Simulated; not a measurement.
## BiPtSi: geometry relaxation (part 1 of 3)

BiPtSi (P2₁3, 12 atoms in the cell), computed with DFT PBEsol, scalar-relativistic, plane waves, PAW, no spin polarisation.

The structure derives from a Materials Project entry. It belongs to a series of runs on one base structure; here: Eu -> Bi on all its sites, cell and atoms relaxed. Figures and captions count atoms from 1; the log counts them from 0 in places.

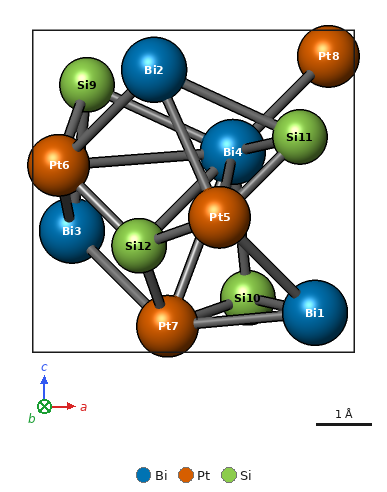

The starting structure (ball-and-stick view of the cell of the calculation, along the b axis; atoms are numbered from 1 in the order of the input). An atom can appear more than once, as a periodic image.

### The input
```yaml
crystal:
  lattice:
    - [5.8585476106, 0.0, 0.0]
    - [0.0, 5.8585476106, 0.0]
    - [0.0, 0.0, 5.8585476106]
  atoms:
    - { symbol: Bi, position: [0.877696592, 0.377696592, 0.122303408] }
    - { symbol: Bi, position: [0.377696592, 0.122303408, 0.877696592] }
    - { symbol: Bi, position: [0.122303408, 0.877696592, 0.377696592] }
    - { symbol: Bi, position: [0.622303408, 0.622303408, 0.622303408] }
    - { symbol: Pt, position: [0.5807361663, 0.0807361663, 0.4192638337] }
    - { symbol: Pt, position: [0.0807361663, 0.4192638337, 0.5807361663] }
    - { symbol: Pt, position: [0.4192638337, 0.5807361663, 0.0807361663] }
    - { symbol: Pt, position: [0.9192638337, 0.9192638337, 0.9192638337] }
    - { symbol: Si, position: [0.1690265441, 0.6690265441, 0.8309734559] }
    - { symbol: Si, position: [0.6690265441, 0.8309734559, 0.1690265441] }
    - { symbol: Si, position: [0.8309734559, 0.1690265441, 0.6690265441] }
    - { symbol: Si, position: [0.3309734559, 0.3309734559, 0.3309734559] }
basis:
  ecutwfc: 420
kpoints:
  mp_grid: { grid: [4, 4, 4] }
hamiltonian:
  xc: pbesol
scf:
  occupations: { method: gaussian, width: 0.1 }
output:
  forces: true
  stress: true
  eigenvalues: true
relax:
  adjacent_minimum: "off"
  f_tol: 0.05
  max_steps: 50
  cell: { stress_tol: 0.5 }
```

Run as:
```bash
dft run input.yaml --threads 8 --pin off --max-ram 14336MiB --backend cpu --events-out ev --progress --plain --runs-dir out
```

### What the program printed
```
Engine: dft, aarch64-unknown-linux-gnu
Pseudopotentials: kind: paw
Pseudopotential: Bi, paw, valence charge 15, recommended cutoff 420 eV (normal), Bi.paw
Pseudopotential: Pt, paw, valence charge 18, recommended cutoff 420 eV (normal), Pt.paw
Pseudopotential: Si, paw, valence charge 4, recommended cutoff 420 eV (normal), Si.paw
Functional definition: PBEsol
  exchange = pbesol_x
  correlation = pbesol_c
Crystal: 12 atoms, lattice volume = 201.080 Å³
Basis set: ecut = 420 eV, 3887 PW (Γ), exchange–correlation on 80×80×80 points (8 copies of the dense FFT grid, shifted against one another)
Bands: 89, of which v1, the nominal top of the filled ones, is band 74 counted from 1 (73 counted from 0)
Symmetry: 12 space group operations
Space group: P213 (ITA 198), of the structure as read, at distance tolerance 5.9e-5 Å
k-points: 11 of 64 (time reversal used)
Non-local potential: Bi, projectors of the file, l = 0: 2, l = 1: 2, l = 2: 2, l = 3: 2
Non-local potential: Pt, projectors of the file, l = 0: 3, l = 1: 2, l = 2: 2, l = 3: 1
Non-local potential: Si, projectors of the file, l = 0: 2, l = 1: 2, l = 2: 2
PAW form: soft (Blöchl's): semilocal exchange-correlation on the pseudo side does not see the compensation charge
PAW frozen core: Bi, regenerated for the run's functional, and the local potential with it (the file was generated under x = pbe(κ = 0.804, μ = 0.2195149727645171), c = pbe(β = 0.06672455060314922))
PAW frozen core: Pt, regenerated for the run's functional, and the local potential with it (the file was generated under x = pbe(κ = 0.804, μ = 0.2195149727645171), c = pbe(β = 0.06672455060314922))
PAW frozen core: Si, regenerated for the run's functional, and the local potential with it (the file was generated under x = pbe(κ = 0.804, μ = 0.2195149727645171), c = pbe(β = 0.06672455060314922))
PAW one-centre angular grid: Bi, 590 points (default); XC on 64 Gauss nodes
PAW one-centre angular grid: Pt, 590 points (default); XC on 64 Gauss nodes
PAW one-centre angular grid: Si, 110 points (default); XC on 64 Gauss nodes
Initial density: superposition of atomic densities (neutral atoms: chi_scale 0, normalization atom), corrected by the library's trained network
Initial wavefunctions: pseudopotential atomic-orbital guess
Functional: x = pbesol(κ = 0.804, μ = 0.12345679012345678), c = pbesol(β = 0.046)
SCF iter   1: F=—  HF=-100985.007495 eV  |F-HF|=—  |Δ(HF+E_count)|=         —  Δρ=5.57e-3  dr2=5.61e-2  ethr=1.77e-3  ⟨swp⟩=6.9  Hψ=3846  notcnv=0  defer=13
preconditioner: auto → Kerker (q_TF=auto, 2.592 Å⁻¹)  [metal: Δε(μ)=0.119 eV  Ē_g=14.856 eV  σ=0.100 eV  W_gap=0.50  n_scr=56 (ndim 8)  ℏωp=28.2 eV  f_vac=0.000  D(μ)=3.90/eV (n_scr^D=26)]
SCF iter   2: F=—  HF=-100984.994747 eV  |F-HF|=—  |Δ(HF+E_count)|=   1.27e-2  Δρ=2.80e-3  dr2=1.27e-2  ethr=3.79e-5  ⟨swp⟩=2.7  Hψ=1550  notcnv=0  defer=14
SCF iter   3: F=—  HF=-100984.990621 eV  |F-HF|=—  |Δ(HF+E_count)|=   4.13e-3  Δρ=8.09e-4  dr2=1.31e-3  ethr=8.57e-6  ⟨swp⟩=2.7  Hψ=1536  notcnv=0  defer=14
SCF iter   4: F=—  HF=-100984.990313 eV  |F-HF|=—  |Δ(HF+E_count)|=   3.08e-4  Δρ=1.39e-4  dr2=3.96e-5  ethr=8.83e-7  ⟨swp⟩=2.1  Hψ=1309  notcnv=0  defer=14
SCF iter   5: F=—  HF=-100984.990226 eV  |F-HF|=—  |Δ(HF+E_count)|=   8.63e-5  Δρ=3.51e-5  dr2=1.93e-6  ethr=2.68e-8  ⟨swp⟩=2.5  Hψ=1556  notcnv=0  defer=14
SCF iter   6: F=—  HF=-100984.990226 eV  |F-HF|=—  |Δ(HF+E_count)|=   3.00e-7  Δρ=7.57e-6  dr2=1.29e-7  ethr=1.30e-9  ⟨swp⟩=3.0  Hψ=1668  notcnv=0  defer=14
SCF iter   7: F=-100984.990226 eV  HF=-100984.990226 eV  |F-HF|=2.46e-9  |Δ(HF+E_count)|=   2.17e-8  Δρ=2.09e-6  dr2=8.22e-9  ethr=6.76e-11  ⟨swp⟩=9.3  Hψ=4161  notcnv=0
SCF 1 converged in 7 iterations: F = -100984.990226 eV  dr2 = 8.22e-9
  greatest PAW one-centre occupation: 1.000 electrons in one spin orbital (limit 2), on the Pt atom at site 4 (counted from 0), in its partial waves of l = 0
relax step   1: F+E_penalty+E_count = -100984.99022614 eV  Δ(F+E_penalty+E_count) = +0.000e0 eV  max|allowed force component| = 1.159e0 eV/Å  Δτ_max = 0.0000 Å  P = +46.318 GPa  Ω = 201.080 Å³  (7 SCF iters, dr2 threshold 1.00e-7 eV, accepted)
Crystal: 12 atoms, lattice volume = 231.941 Å³
Basis set: ecut = 420 eV, 4553 PW (Γ), exchange–correlation on 80×80×80 points (8 copies of the dense FFT grid, shifted against one another)
Initial density: handed on by an earlier stage of this run
Initial wavefunctions: those handed on with the density
iter 1 solved again at ethr=4.78e-4 eV; its pass at ethr=3.10e-3 eV (dr2=7.08e-1 eV) is discarded
SCF iter   1: F=—  HF=-100990.785084 eV  |F-HF|=—  |Δ(HF+E_count)|=         —  Δρ=1.49e-2  dr2=7.10e-1  ethr=4.78e-4  ⟨swp⟩=1.6  Hψ=5177  notcnv=0
preconditioner: auto → Kerker (q_TF=auto, 2.531 Å⁻¹)  [metal: Δε(μ)=0.006 eV  Ē_g=14.139 eV  σ=0.100 eV  W_gap=0.03  n_scr=80 (ndim 8)  ℏωp=26.3 eV  f_vac=0.000  D(μ)=6.20/eV (n_scr^D=32)]
SCF iter   2: F=—  HF=-100990.626632 eV  |F-HF|=—  |Δ(HF+E_count)|=   1.58e-1  Δρ=7.16e-3  dr2=1.19e-1  ethr=4.78e-4  ⟨swp⟩=2.0  Hψ=1448  notcnv=0
SCF iter   3: F=—  HF=-100990.598961 eV  |F-HF|=—  |Δ(HF+E_count)|=   2.77e-2  Δρ=2.41e-3  dr2=1.64e-2  ethr=8.07e-5  ⟨swp⟩=2.0  Hψ=1384  notcnv=0
SCF iter   4: F=—  HF=-100990.594598 eV  |F-HF|=—  |Δ(HF+E_count)|=   4.36e-3  Δρ=4.10e-4  dr2=4.86e-4  ethr=1.11e-5  ⟨swp⟩=2.0  Hψ=1342  notcnv=0
SCF iter   5: F=—  HF=-100990.594619 eV  |F-HF|=—  |Δ(HF+E_count)|=   2.09e-5  Δρ=8.12e-5  dr2=1.56e-5  ethr=3.28e-7  ⟨swp⟩=2.0  Hψ=1359  notcnv=0
SCF iter   6: F=—  HF=-100990.594618 eV  |F-HF|=—  |Δ(HF+E_count)|=   8.34e-7  Δρ=2.51e-5  dr2=1.85e-6  ethr=8.11e-10  ⟨swp⟩=9.5  Hψ=4816  notcnv=0
SCF iter   7: F=-100990.594618 eV  HF=-100990.594618 eV  |F-HF|=1.96e-8  |Δ(HF+E_count)|=   3.53e-7  Δρ=4.24e-6  dr2=4.56e-8  ethr=8.11e-10  ⟨swp⟩=4.1  Hψ=3014  notcnv=0
SCF 2 converged in 7 iterations: F = -100990.594618 eV  dr2 = 4.56e-8
  greatest PAW one-centre occupation: 1.000 electrons in one spin orbital (limit 2), on the Pt atom at site 7 (counted from 0), in its partial waves of l = 0
relax step   2: F+E_penalty+E_count = -100990.59461809 eV  Δ(F+E_penalty+E_count) = -5.604e0 eV  max|allowed force component| = 6.570e-1 eV/Å  Δτ_max = 0.0463 Å  P = +12.169 GPa  Ω = 231.941 Å³  energy of the carried Pulay correction = -1.081e-2 eV  (7 SCF iters, dr2 threshold 1.20e-6 eV, accepted)
Crystal: 12 atoms, lattice volume = 245.428 Å³
Basis set: ecut = 420 eV, 4801 PW (Γ), exchange–correlation on 80×80×80 points (8 copies of the dense FFT grid, shifted against one another)
iter 1 solved again at ethr=2.70e-4 eV; its pass at ethr=3.10e-3 eV (dr2=3.99e-1 eV) is discarded
SCF iter   1: F=—  HF=-100992.089586 eV  |F-HF|=—  |Δ(HF+E_count)|=         —  Δρ=1.51e-2  dr2=4.09e-1  ethr=2.70e-4  ⟨swp⟩=1.5  Hψ=4595  notcnv=0
preconditioner: auto → Kerker (q_TF=auto, 2.508 Å⁻¹)  [metal: Δε(μ)=0.044 eV  Ē_g=13.878 eV  σ=0.100 eV  W_gap=0.24  n_scr=80 (ndim 8)  ℏωp=25.5 eV  f_vac=0.000  D(μ)=5.46/eV (n_scr^D=26)]
SCF iter   2: F=—  HF=-100991.999305 eV  |F-HF|=—  |Δ(HF+E_count)|=   9.03e-2  Δρ=8.55e-3  dr2=1.25e-1  ethr=2.70e-4  ⟨swp⟩=1.0  Hψ=979  notcnv=0
SCF iter   3: F=—  HF=-100991.964736 eV  |F-HF|=—  |Δ(HF+E_count)|=   3.46e-2  Δρ=1.19e-3  dr2=4.48e-3  ethr=8.46e-5  ⟨swp⟩=2.0  Hψ=1356  notcnv=0
SCF iter   4: F=—  HF=-100991.964294 eV  |F-HF|=—  |Δ(HF+E_count)|=   4.42e-4  Δρ=4.73e-4  dr2=7.19e-4  ethr=3.02e-6  ⟨swp⟩=2.2  Hψ=1322  notcnv=0
SCF iter   5: F=—  HF=-100991.963508 eV  |F-HF|=—  |Δ(HF+E_count)|=   7.86e-4  Δρ=1.12e-4  dr2=3.29e-5  ethr=4.86e-7  ⟨swp⟩=2.0  Hψ=1311  notcnv=0
SCF iter   6: F=—  HF=-100991.963504 eV  |F-HF|=—  |Δ(HF+E_count)|=   3.53e-6  Δρ=2.60e-5  dr2=2.19e-6  ethr=2.22e-8  ⟨swp⟩=2.2  Hψ=1413  notcnv=0
SCF iter   7: F=-100991.963504 eV  HF=-100991.963504 eV  |F-HF|=5.68e-8  |Δ(HF+E_count)|=   1.52e-7  Δρ=7.29e-6  dr2=1.36e-7  ethr=8.11e-10  ⟨swp⟩=7.4  Hψ=4216  notcnv=0
SCF 3 converged in 7 iterations: F = -100991.963504 eV  dr2 = 1.36e-7
  greatest PAW one-centre occupation: 1.000 electrons in one spin orbital (limit 2), on the Pt atom at site 5 (counted from 0), in its partial waves of l = 0
relax step   3: F+E_penalty+E_count = -100991.96350393 eV  Δ(F+E_penalty+E_count) = -1.369e0 eV  max|allowed force component| = 2.806e-1 eV/Å  Δτ_max = 0.1337 Å  P = +2.675 GPa  Ω = 245.428 Å³  energy of the carried Pulay correction = -1.506e-2 eV  (7 SCF iters, dr2 threshold 1.20e-6 eV, accepted)
Crystal: 12 atoms, lattice volume = 255.973 Å³
Basis set: ecut = 420 eV, 4945 PW (Γ), exchange–correlation on 80×80×80 points (8 copies of the dense FFT grid, shifted against one another)
iter 1 solved again at ethr=4.02e-4 eV; its pass at ethr=3.10e-3 eV (dr2=5.95e-1 eV) is discarded
SCF iter   1: F=—  HF=-100992.665008 eV  |F-HF|=—  |Δ(HF+E_count)|=         —  Δρ=1.76e-2  dr2=6.03e-1  ethr=4.02e-4  ⟨swp⟩=1.4  Hψ=4687  notcnv=0
preconditioner: auto → Kerker (q_TF=auto, 2.490 Å⁻¹)  [metal: Δε(μ)=0.030 eV  Ē_g=13.758 eV  σ=0.100 eV  W_gap=0.17  n_scr=80 (ndim 8)  ℏωp=25.0 eV  f_vac=0.000  D(μ)=5.03/eV (n_scr^D=26)]
SCF iter   2: F=—  HF=-100992.532372 eV  |F-HF|=—  |Δ(HF+E_count)|=   1.33e-1  Δρ=9.97e-3  dr2=1.98e-1  ethr=4.02e-4  ⟨swp⟩=1.0  Hψ=979  notcnv=0
SCF iter   3: F=—  HF=-100992.478160 eV  |F-HF|=—  |Δ(HF+E_count)|=   5.42e-2  Δρ=1.22e-3  dr2=5.18e-3  ethr=1.34e-4  ⟨swp⟩=2.0  Hψ=1363  notcnv=0
SCF iter   4: F=—  HF=-100992.477662 eV  |F-HF|=—  |Δ(HF+E_count)|=   4.98e-4  Δρ=5.61e-4  dr2=1.08e-3  ethr=3.50e-6  ⟨swp⟩=2.0  Hψ=1266  notcnv=0
SCF iter   5: F=—  HF=-100992.478100 eV  |F-HF|=—  |Δ(HF+E_count)|=   4.39e-4  Δρ=1.85e-4  dr2=1.07e-4  ethr=7.33e-7  ⟨swp⟩=2.0  Hψ=1293  notcnv=0
SCF iter   6: F=—  HF=-100992.478087 eV  |F-HF|=—  |Δ(HF+E_count)|=   1.36e-5  Δρ=4.62e-5  dr2=7.36e-6  ethr=7.23e-8  ⟨swp⟩=2.1  Hψ=1363  notcnv=0
SCF iter   7: F=-100992.478086 eV  HF=-100992.478086 eV  |F-HF|=1.88e-7  |Δ(HF+E_count)|=   3.64e-7  Δρ=1.36e-5  dr2=5.75e-7  ethr=8.11e-10  ⟨swp⟩=9.0  Hψ=4560  notcnv=0
SCF 4 converged in 7 iterations: F = -100992.478086 eV  dr2 = 5.75e-7
relax step   4: F+E_penalty+E_count = -100992.47808606 eV  Δ(F+E_penalty+E_count) = -5.146e-1 eV  max|allowed force component| = 2.178e-1 eV/Å  Δτ_max = 0.1853 Å  P = -2.885 GPa  Ω = 255.973 Å³  energy of the carried Pulay correction = -1.822e-2 eV  (7 SCF iters, dr2 threshold 1.20e-6 eV, accepted)
Crystal: 12 atoms, lattice volume = 255.132 Å³
iter 1 solved again at ethr=2.54e-5 eV; its pass at ethr=3.10e-3 eV (dr2=3.76e-2 eV) is discarded
SCF iter   1: F=—  HF=-100992.659023 eV  |F-HF|=—  |Δ(HF+E_count)|=         —  Δρ=4.26e-3  dr2=4.00e-2  ethr=2.54e-5  ⟨swp⟩=2.0  Hψ=4024  notcnv=0
preconditioner: auto → Resta (q_TF=auto, 2.492 Å⁻¹)  ε∞=4.3  [insulator: Δε(μ)=0.151 eV  Ē_g=13.704 eV  σ=0.100 eV  W_gap=0.68  n_scr=80 (ndim 8)  ℏωp=25.0 eV  f_vac=0.000  D(μ)=3.82/eV (n_scr^D=18)  ε∞_Penn≈4.3]
SCF iter   2: F=—  HF=-100992.649959 eV  |F-HF|=—  |Δ(HF+E_count)|=   9.06e-3  Δρ=2.25e-3  dr2=1.05e-2  ethr=2.54e-5  ⟨swp⟩=1.1  Hψ=1015  notcnv=0
SCF iter   3: F=—  HF=-100992.647303 eV  |F-HF|=—  |Δ(HF+E_count)|=   2.66e-3  Δρ=2.44e-4  dr2=1.48e-4  ethr=7.10e-6  ⟨swp⟩=2.0  Hψ=1355  notcnv=0
SCF iter   4: F=—  HF=-100992.647280 eV  |F-HF|=—  |Δ(HF+E_count)|=   2.27e-5  Δρ=5.14e-5  dr2=6.15e-6  ethr=1.00e-7  ⟨swp⟩=2.0  Hψ=1419  notcnv=0
iter 5 did not close the SCF: its close was put off for the readings that it lacked (scf_convergence_deferred on its scf_iter line)
SCF iter   5: F=-100992.647280 eV  HF=-100992.647280 eV  |F-HF|=7.67e-8  |Δ(HF+E_count)|=   4.92e-8  Δρ=1.14e-5  dr2=3.68e-7  ethr=4.16e-9  ⟨swp⟩=2.1  Hψ=1652  notcnv=0
SCF iter   6: F=-100992.647280 eV  HF=-100992.647280 eV  |F-HF|=1.22e-9  |Δ(HF+E_count)|=   8.51e-9  Δρ=2.73e-6  dr2=2.19e-8  ethr=2.49e-10  ⟨swp⟩=3.8  Hψ=4085  notcnv=0
SCF 5 converged in 6 iterations: F = -100992.647280 eV  dr2 = 2.19e-8
relax step   5: F+E_penalty+E_count = -100992.64727974 eV  Δ(F+E_penalty+E_count) = -1.692e-1 eV  max|allowed force component| = 2.029e-1 eV/Å  Δτ_max = 0.0730 Å  P = -2.615 GPa  Ω = 255.132 Å³  energy of the carried Pulay correction = -1.797e-2 eV  (6 SCF iters, dr2 threshold 1.20e-6 eV, accepted)
Crystal: 12 atoms, lattice volume = 251.866 Å³
iter 1 solved again at ethr=1.37e-4 eV; its pass at ethr=3.10e-3 eV (dr2=2.02e-1 eV) is discarded
SCF iter   1: F=—  HF=-100993.001363 eV  |F-HF|=—  |Δ(HF+E_count)|=         —  Δρ=7.89e-3  dr2=2.06e-1  ethr=1.37e-4  ⟨swp⟩=1.9  Hψ=4504  notcnv=0
preconditioner: auto → Kerker (q_TF=auto, 2.497 Å⁻¹)  [metal: Δε(μ)=0.065 eV  Ē_g=13.804 eV  σ=0.100 eV  W_gap=0.35  n_scr=80 (ndim 8)  ℏωp=25.2 eV  f_vac=0.000  D(μ)=5.38/eV (n_scr^D=26)]
SCF iter   2: F=—  HF=-100992.965814 eV  |F-HF|=—  |Δ(HF+E_count)|=   3.55e-2  Δρ=4.67e-3  dr2=7.01e-2  ethr=1.37e-4  ⟨swp⟩=1.0  Hψ=979  notcnv=0
SCF iter   3: F=—  HF=-100992.947802 eV  |F-HF|=—  |Δ(HF+E_count)|=   1.80e-2  Δρ=1.11e-3  dr2=5.24e-3  ethr=4.73e-5  ⟨swp⟩=2.0  Hψ=1319  notcnv=0
SCF iter   4: F=—  HF=-100992.946961 eV  |F-HF|=—  |Δ(HF+E_count)|=   8.41e-4  Δρ=3.56e-4  dr2=3.46e-4  ethr=3.54e-6  ⟨swp⟩=2.0  Hψ=1322  notcnv=0
SCF iter   5: F=—  HF=-100992.947021 eV  |F-HF|=—  |Δ(HF+E_count)|=   6.00e-5  Δρ=8.06e-5  dr2=2.78e-5  ethr=2.34e-7  ⟨swp⟩=2.8  Hψ=1656  notcnv=0
SCF iter   6: F=—  HF=-100992.947018 eV  |F-HF|=—  |Δ(HF+E_count)|=   3.29e-6  Δρ=2.74e-5  dr2=3.38e-6  ethr=1.88e-8  ⟨swp⟩=2.0  Hψ=1368  notcnv=0
SCF iter   7: F=-100992.947017 eV  HF=-100992.947017 eV  |F-HF|=5.92e-8  |Δ(HF+E_count)|=   3.29e-7  Δρ=7.34e-6  dr2=2.15e-7  ethr=8.11e-10  ⟨swp⟩=7.8  Hψ=4191  notcnv=0
SCF 6 converged in 7 iterations: F = -100992.947017 eV  dr2 = 2.15e-7
relax step   6: F+E_penalty+E_count = -100992.94701715 eV  Δ(F+E_penalty+E_count) = -2.997e-1 eV  max|allowed force component| = 2.784e-1 eV/Å  Δτ_max = 0.1958 Å  P = -1.954 GPa  Ω = 251.866 Å³  energy of the carried Pulay correction = -1.701e-2 eV  (7 SCF iters, dr2 threshold 1.20e-6 eV, accepted)
Crystal: 12 atoms, lattice volume = 247.767 Å³
iter 1 solved again at ethr=4.79e-5 eV; its pass at ethr=3.10e-3 eV (dr2=7.09e-2 eV) is discarded
```

Run time: the PBEsol cell relaxation behind this (12 atoms in its input) took 33 s of wall time on 8 threads of Arm Neoverse V1, with a peak memory of 1.2 GiB. The host was shared, so the time is rough. The program was a development build.
